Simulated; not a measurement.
Single-point calculation, with input and output: CoC₂S₂N₂ (part 1 of 3)

System: CoC₂S₂N₂ (C2/m, 7 atoms in the cell).
Method: DFT PBE+U+J, scalar-relativistic, plane waves, PAW, U = 5 eV, J = 0.5 eV on Co atom 1 d, spin-polarised.

The structure derives from an entry of the Crystallography Open Database. It belongs to a series of runs on one base structure; here: random orbitals: harmonics, high filling. Figures and captions count atoms from 1; the log counts them from 0 in places.

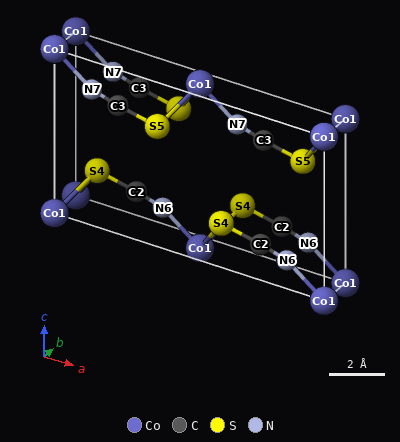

Fig. 1: The structure as given in the input (ball-and-stick view of the cell 2 times as large as that of the calculation, set on its symmetry axes, seen slightly off an axis; atoms are numbered from 1 in the order of the input).

Key numbers:

```tsv
quantity	value
outcome	converged
space group (tolerance 0.01 Å)	C2/m (12)
electrons treated	47
free energy	−8197.1495 eV
Fermi energy	4.733 eV
gap on the k-point mesh	2.16 eV
net moment of the cell	3.00 μB
integrated absolute moment	3.04 μB
pressure	5.21 GPa
largest force (length of the vector)	3.381 eV/Å
hardware	4 threads of Arm Neoverse V1, 24 GiB of memory available, shared host
wall time	17 s (CPU time 66 s)
peak memory	0.62 GiB
```

Remarks:

Warnings of the run: the typed occupations were not kept.

Input:
```yaml
crystal:
  lattice:
    - [5.29795025, -1.86252009, 0.0]
    - [5.29795025, 1.86252009, 0.0]
    - [-1.68529008, 0.0, 5.93119028]
  atoms:
    - { symbol: Co, position: [0.0, 0.0, 0.0], spin: 3.0 }
    - { symbol: C, position: [0.76443, 0.76443, 0.21862] }
    - { symbol: C, position: [0.23557, 0.23557, 0.78138] }
    - { symbol: S, position: [0.61852, 0.61852, 0.26806] }
    - { symbol: S, position: [0.38148, 0.38148, 0.73194] }
    - { symbol: "N", position: [0.86195, 0.86195, 0.17294] }
    - { symbol: "N", position: [0.13805, 0.13805, 0.82706] }
basis:
  ecutwfc: 420
  ecutrho_ratio: 4
kpoints:
  mp_grid: { grid: [5, 5, 3] }
hamiltonian:
  xc: pbe
  hubbard:
    sites:
      - { site: 0, l: d, u: 5.0, j: 0.5, starting_ns: [{ spin: up, occupation_matrix: s0up }, { spin: down, occupation_matrix: s0down }] }
    occupation_matrices:
      s0up:
        matrix:
          - [0.97, 0.0, 0.0, 0.0, 0.0]
          - [0.0, 0.97, 0.0, 0.0, 0.0]
          - [0.0, 0.0, 0.97, 0.0, 0.0]
          - [0.0, 0.0, 0.0, 0.97, 0.0]
          - [0.0, 0.0, 0.0, 0.0, 0.97]
      s0down:
        matrix:
          - [0.02, 0.0, 0.0, 0.0, 0.0]
          - [0.0, 0.02, 0.0, 0.0, 0.0]
          - [0.0, 0.0, 0.97, 0.0, 0.0]
          - [0.0, 0.0, 0.0, 0.97, 0.0]
          - [0.0, 0.0, 0.0, 0.0, 0.02]
    ns_hold: { iters: 12 }
scf:
  occupations: { method: gaussian, width: 0.05 }
  lower_state_search: "off"
  max_iter: 150
output:
  forces: true
  stress: true
  eigenvalues: true
  populations: true
  hubbard: { sites: [{ site: 0, l: d }] }
  write_density: true
  write_potential: true
  elf: true
  volumetric_format: npy
magnetization:
  spin_polarized: true
```

Launch command:
```bash
dft run input.yaml --threads 4 --pin off --max-ram 6144MiB --backend cpu --events-out ev --progress --plain --runs-dir out
```

Output:
```
Co: projections on atomic orbitals take those of the free atom [Ne] 3s2 3p6 3d7 4s2, of charge +0.00 (hamiltonian.pseudopotentials.projection_atoms); the dataset's partial waves leave at most 1.4e-6 of an orbital's norm unspanned inside its sphere
C: projections on atomic orbitals take those of the free atom [He] 2s2 2p2, of charge +0.00 (hamiltonian.pseudopotentials.projection_atoms); the dataset's partial waves leave at most 3.7e-9 of an orbital's norm unspanned inside its sphere
S: projections on atomic orbitals take those of the free atom [Ne] 3s2 3p4, of charge +0.00 (hamiltonian.pseudopotentials.projection_atoms); the dataset's partial waves leave at most 1.6e-7 of an orbital's norm unspanned inside its sphere
N: projections on atomic orbitals take those of the free atom [He] 2s2 2p3, of charge +0.00 (hamiltonian.pseudopotentials.projection_atoms); the dataset's partial waves leave at most 9.3e-9 of an orbital's norm unspanned inside its sphere
Engine: dft, aarch64-unknown-linux-gnu
Pseudopotentials: kind: paw
Pseudopotential: Co, paw, valence charge 17, recommended cutoff 420 eV (normal), Co.paw
Pseudopotential: C, paw, valence charge 4, recommended cutoff 420 eV (normal), C.paw
Pseudopotential: S, paw, valence charge 6, recommended cutoff 420 eV (normal), S.paw
Pseudopotential: N, paw, valence charge 5, recommended cutoff 420 eV (normal), N.paw
Functional definition: PBE
  parameter kappa = 0.804
  parameter beta = 0.06672455060314922
  exchange = pbe_x(kappa = kappa, mu = beta*pi^2/3)
  correlation = pbe_c(beta = beta)
Crystal: 7 atoms, lattice volume = 117.053 Å³
Basis set: ecut = 420 eV, 2277 PW (Γ), exchange–correlation on 80×80×90 points (8 copies of the dense FFT grid, shifted against one another)
Bands: 32, of which v1, the nominal top of the filled ones, is band 24 counted from 1 (23 counted from 0)
Symmetry: 4 space group operations
Space group: C2/m (ITA 12), of the structure as read, at distance tolerance 4.9e-5 Å
Magnetic group: BNS 12.58 (UNI 65), of the structure as read, at distance tolerance 4.9e-5 Å
k-points: 24 of 75
Non-local potential: Co, projectors of the file, l = 0: 3, l = 1: 2, l = 2: 3, l = 3: 1
Non-local potential: C, projectors of the file, l = 0: 2, l = 1: 2, l = 2: 1
Non-local potential: S, projectors of the file, l = 0: 2, l = 1: 2, l = 2: 2
Non-local potential: N, projectors of the file, l = 0: 2, l = 1: 2, l = 2: 1
PAW form: soft (Blöchl's): semilocal exchange-correlation on the pseudo side does not see the compensation charge
PAW one-centre angular grid: Co, 590 points (default); XC on 64 Gauss nodes
PAW one-centre angular grid: C, 110 points (default); XC on 64 Gauss nodes
PAW one-centre angular grid: S, 110 points (default); XC on 64 Gauss nodes
PAW one-centre angular grid: N, 110 points (default); XC on 64 Gauss nodes
Initial density: superposition of atomic densities (chi_scale 0.1, normalization cell, long waves kept (reshape's long-wave potential 0.20 eV rms))
Starting moments: Σ|m| = 3 μB on 1 of 7 sites
Initial wavefunctions: pseudopotential atomic-orbital guess
Functional: x = pbe(κ = 0.804, μ = 0.2195149727645171), c = pbe(β = 0.06672455060314922)
```
